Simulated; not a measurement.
Given this structure:

```xyz
8
Lattice="4.6182 0.0000 0.0000 0.0000 4.6182 0.0000 0.0000 0.0000 8.4521" Properties=species:S:1:pos:R:3 pbc="T T T"
Cu    0.0000    0.0000    0.0000
Sn    0.0000    2.3091    2.1130
Sn    2.3091    0.0000    2.1130
Sn    2.3091    2.3091    0.0000
Cu    2.3091    2.3091    4.2260
Sn    2.3091    0.0000    6.3390
Sn    0.0000    2.3091    6.3390
Sn    0.0000    0.0000    4.2260
```

Question: Work out the structure from the coordinates.

Answer: The material is CuSn₃. Its lattice is body-centred tetragonal, its space group I4/mmm (No. 139). One cell contains 2 Cu, 6 Sn, 8 atoms in all.

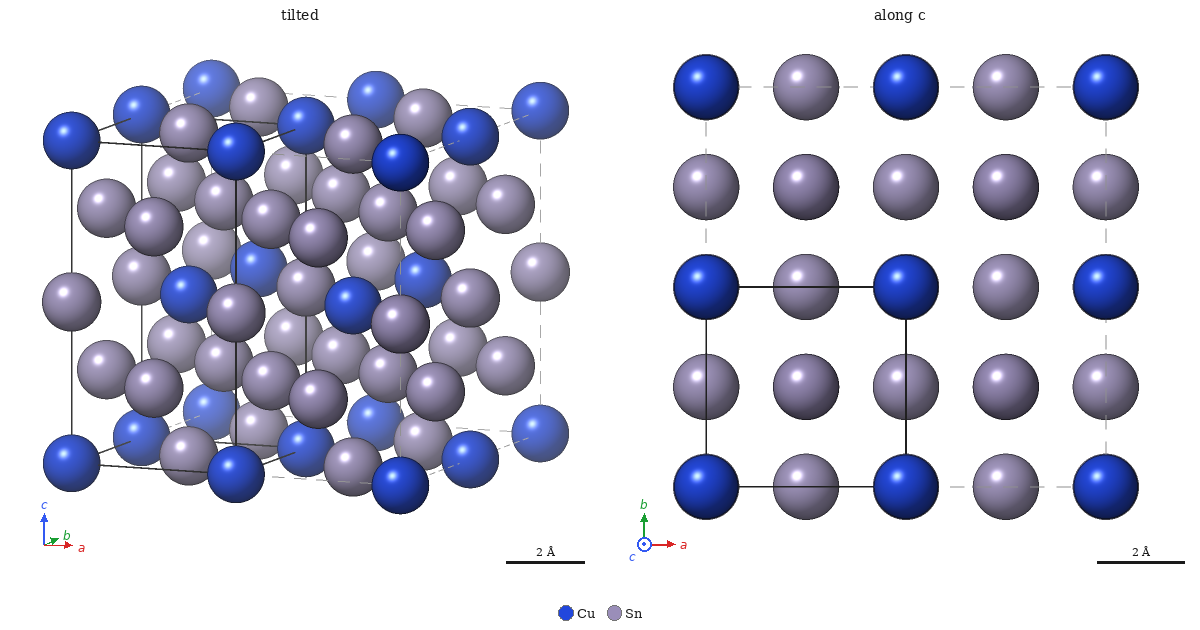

This spheres-only model is shown slightly off an axis and along the c axis. The solid frame is a single conventional unit cell within a 2×2×1 block. Colours: copper blue, tin purple.

The model was built from a structure listed in the Materials Project. Earlier steps of the study, as a rule a relaxation of our own, may have changed the cell and positions, so they can lie some per cent off the listed ones. It was run through an electronic-structure code as a DFT input.

The PBEsol single point behind this (4 atoms in its input) took 5.8 s on 2 threads of Intel Xeon Platinum 8488C (Sapphire Rapids), with a peak memory of 0.6 GiB. Command: `dft run input.yaml --threads 2 --pin off --max-ram 5120MiB --backend cpu --events-out ev --progress --plain --runs-dir out`. The host was shared with other jobs. The program was a development build.
